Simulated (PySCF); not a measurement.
# B2PLYP/cc-pVTZ run of F2 (fluorine)

Aim: the vertical ionisation energy of F2 (fluorine) at B2PLYP/cc-pVTZ, from 2 runs. The job is set up through a Python script.

Program for the calculation: PySCF 2.14.0.

1 further run of the same task is left out (set aside as unsound or not needed). Runs told in other sessions of the task aren't counted.

**What was measured.**

NIST CCCBDB; in doubt, as an older value, an estimate or one at odds with other calculations quotes, for the gas: vertical ionisation energy 15.7 eV.

How close the calculation comes is told below.

### Step 1. Starting point

The species is F2 (2 atoms), meant as a singlet with charge 0. SMILES: `FF`. The shape is that of a PBE0-D4/def2-TZVP optimisation.

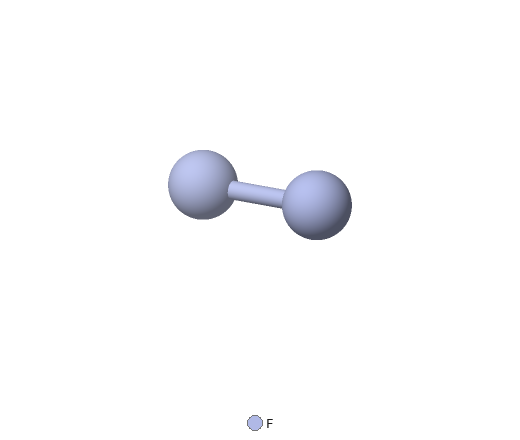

Viewed from a chosen angle; fluorine light blue.

### Step 2. A single-point energy at B2PLYP/cc-pVTZ

File job.py:

```python
# FF
from pyscf import gto, dft, mp

mol = gto.M(
    atom='''
F     -0.583900     0.212400    -0.295000
F      0.583900    -0.212400     0.295000
''',
    basis='cc-pvtz',
    max_memory=1860,
    verbose=4,
)

mf = dft.RKS(mol)
mf.xc = '0.53*HF + 0.47*B88, 0.73*LYP'
mf.conv_tol = 1e-10
mf.grids.level = 5
mf.kernel()
if not mf.converged:
    mf = mf.newton().run(mf.mo_coeff, mf.mo_occ)

pt = mp.MP2(mf, frozen=2).run()
e_tot = mf.e_tot + 0.27 * pt.e_corr
print('PT2 part  %.8f' % (0.27 * pt.e_corr))
print('E = %.10f Eh' % e_tot)
```

The run is started by

```sh
$ OMP_NUM_THREADS=1 python job.py
```

Output:

```text
<dir> SyntaxWarning: invalid escape sequence '\W'
  S = {(paw_set(r)[0], bool(re.search(r"spin_orbit\W+true|paw_fr", str((r.get("files") or {}).get("input") or "")) or re.search("(?i)spin.orbit\W+(value\W+)?(true|yes)|value\W+spin-orbit", json.dumps(r.get("inputs"), default=str)))) for r in records}

PySCF version 2.14.0

[INPUT] num. atoms = 2
[INPUT] num. electrons = 18
[INPUT] charge = 0
[INPUT] spin (= nelec alpha-beta = 2S) = 0
[INPUT] symmetry False subgroup None
[INPUT] Mole.unit = angstrom
[INPUT] Symbol           X                Y                Z      unit          X                Y                Z       unit  Magmom
[INPUT]  1 F     -0.583900000000   0.212400000000  -0.295000000000 AA   -1.103411084134   0.401377828858  -0.557469206747 Bohr   0.0
[INPUT]  2 F      0.583900000000  -0.212400000000   0.295000000000 AA    1.103411084134  -0.401377828858   0.557469206747 Bohr   0.0

nuclear repulsion = 31.1594507629376
number of shells = 18
number of NR pGTOs = 84
number of NR cGTOs = 60
basis = cc-pvtz
ecp = {}

******** <class 'pyscf.dft.rks.RKS'> ********
method = RKS
initial guess = minao
damping factor = 0
level_shift factor = 0
DIIS = <class 'pyscf.scf.diis.CDIIS'>
diis_start_cycle = 1
diis_space = 8
diis_damp = 0
SCF conv_tol = 1e-10
SCF conv_tol_grad = None
SCF max_cycles = 50
direct_scf = True
direct_scf_tol = 1e-13
XC library pyscf.dft.libxc version 7.0.0
    S. Lehtola, C. Steigemann, M. J.T. Oliveira, and M. A.L. Marques.,  SoftwareX 7, 1–5 (2018)
XC functionals = 0.53*HF + 0.47*B88, 0.73*LYP
    A. D. Becke.,  Phys. Rev. A 38, 3098 (1988)
    C. Lee, W. Yang, and R. G. Parr.,  Phys. Rev. B 37, 785 (1988)
    B. Miehlich, A. Savin, H. Stoll, and H. Preuss.,  Chem. Phys. Lett. 157, 200 (1989)
radial grids:
    Treutler-Ahlrichs [JCP 102, 346 (1995); DOI:10.1063/1.469408] (M4) radial grids

becke partition: Becke, JCP 88, 2547 (1988); DOI:10.1063/1.454033
pruning grids: <function nwchem_prune>
grids dens level: 5
symmetrized grids: False
atomic radii adjust function: <function treutler_atomic_radii_adjust>
small_rho_cutoff = 0
Set gradient conv threshold to 1e-05
Initial guess from minao.
tot grids = 87760
init E= -199.31332667335
  HOMO = -0.449130474912044  LUMO = -0.190007593871817  gap/eV = 7.05109
cycle= 1 E= -199.302337489872  delta_E= 0.011  |g|= 0.315  |ddm|= 1.11
  HOMO = -0.53555730153163  LUMO = -0.0608970462949632  gap/eV = 12.91616
cycle= 2 E= -199.312472367288  delta_E= -0.0101  |g|= 0.138  |ddm|= 0.141
  HOMO = -0.507068904931025  LUMO = -0.0221430777365477  gap/eV = 13.19550
cycle= 3 E= -199.31460309422  delta_E= -0.00213  |g|= 0.0214  |ddm|= 0.0489
  HOMO = -0.513231022042356  LUMO = -0.0276760604577362  gap/eV = 13.21262
cycle= 4 E= -199.314656570643  delta_E= -5.35e-05  |g|= 0.00609  |ddm|= 0.0101
  HOMO = -0.512031840489467  LUMO = -0.0261401824090939  gap/eV = 13.22179
cycle= 5 E= -199.314660991703  delta_E= -4.42e-06  |g|= 0.000382  |ddm|= 0.00256
  HOMO = -0.512049215645646  LUMO = -0.02615192999097  gap/eV = 13.22194
cycle= 6 E= -199.314661011027  delta_E= -1.93e-08  |g|= 3.76e-05  |ddm|= 0.000147
  HOMO = -0.512044666825551  LUMO = -0.026148376678071  gap/eV = 13.22191
cycle= 7 E= -199.314661011214  delta_E= -1.87e-10  |g|= 1.7e-06  |ddm|= 1.29e-05
  HOMO = -0.512045027342636  LUMO = -0.0261488990764498  gap/eV = 13.22191
cycle= 8 E= -199.314661011215  delta_E= -9.66e-13  |g|= 9.25e-08  |ddm|= 8.9e-07
  HOMO = -0.51204500348947  LUMO = -0.0261488793013775  gap/eV = 13.22191
Extra cycle  E= -199.314661011214  delta_E= 5.12e-13  |g|= 3.41e-08  |ddm|= 7.52e-08
converged SCF energy = -199.314661011214

******** <class 'pyscf.mp.mp2.RMP2'> ********
nocc = 7, nmo = 58
frozen orbitals 2
E(RMP2) = -199.931726387767  E_corr = -0.61706537655224
E(SCS-RMP2) = -199.9202977124  E_corr = -0.605636701185983
E_corr(same-spin) = -0.155586635396198
E_corr(oppo-spin) = -0.461478741156042
PT2 part  -0.16660765
E = -199.4812686629 Eh
```

Wall time 3.3 s (1 thread of Arm Neoverse V1, shared host); peak memory 0.28 GiB.

### Step 3. The doublet cation

File calc.py:

```python
from pyscf import gto, dft, mp

system = gto.Mole()
system.atom = '''
F     -1.103411     0.401378    -0.557469
F      1.103411    -0.401378     0.557469
'''
system.spin = 1
system.verbose = 3
system.unit = 'bohr'
system.max_memory = 1860
system.basis = 'cc-pvtz'
system.charge = 1
system.build()

calc0 = dft.UKS(system)
calc0.xc = '0.53*HF + 0.47*B88, 0.73*LYP'
calc0.grids.level = 5
calc0.conv_tol = 1e-10
calc0.kernel()
if not calc0.converged:
    calc0 = calc0.newton().run(calc0.mo_coeff, calc0.mo_occ)

pt = mp.MP2(calc0, frozen=2).run()
etot = calc0.e_tot + 0.27 * pt.e_corr
print('PT2 part  %.8f' % (0.27 * pt.e_corr))
print('E(%s) = %.9f' % ('B2PLYP', etot))
```

The run is started by

```sh
$ OMP_NUM_THREADS=1 python calc.py
```

Output:

```text
<dir> SyntaxWarning: invalid escape sequence '\W'
  S = {(paw_set(r)[0], bool(re.search(r"spin_orbit\W+true|paw_fr", str((r.get("files") or {}).get("input") or "")) or re.search("(?i)spin.orbit\W+(value\W+)?(true|yes)|value\W+spin-orbit", json.dumps(r.get("inputs"), default=str)))) for r in records}

WARN: HOMO -0.449130453593275 >= LUMO -0.449130453593274

converged SCF energy = -198.730733311474  <S^2> = 0.75769636  2S+1 = 2.0076816
E(UMP2) = -199.411645149144  E_corr = -0.680911837670406
E(SCS-UMP2) = -199.385557202154  E_corr = -0.654823890680169
PT2 part  -0.18384620
E(B2PLYP) = -198.914579508
```

Wall time 5.4 s (1 thread of Arm Neoverse V1, shared host); peak memory 0.29 GiB.

### Step 4. Results

At B2PLYP/cc-pVTZ, 2 core orbitals frozen:

```
                                                                quantity          value
                                                singlet F2: total energy  -199.48127 Eh
                                    singlet F2: dipole moment (SCF part)         0.00 D
                           singlet F2: HOMO energy (SCF part's orbitals)      -13.93 eV
                           singlet F2: LUMO energy (SCF part's orbitals)       -0.71 eV
                         singlet F2: HOMO–LUMO gap (SCF part's orbitals)       13.22 eV
                                            doublet cation: total energy  -198.91458 Eh
doublet cation: HOMO energy (SCF part's orbitals) (highest over α and β)      -26.99 eV
 doublet cation: LUMO energy (SCF part's orbitals) (lowest over α and β)      -17.90 eV
                                                    doublet cation: ⟨S²⟩          0.758
                      vertical ionisation energy (to the doublet cation)      15.420 eV
```

**Reading.** Removing an electron at fixed nuclei costs 15.42 eV (356 kcal/mol). −ε(HOMO) before ionisation, 13.93 eV, is 1.49 eV below this ionisation energy. The measured vertical value is 15.70 eV (NIST CCCBDB; in doubt, as an older value, an estimate or one at odds with other calculations): this level is 0.28 eV (1.8 %) too low.
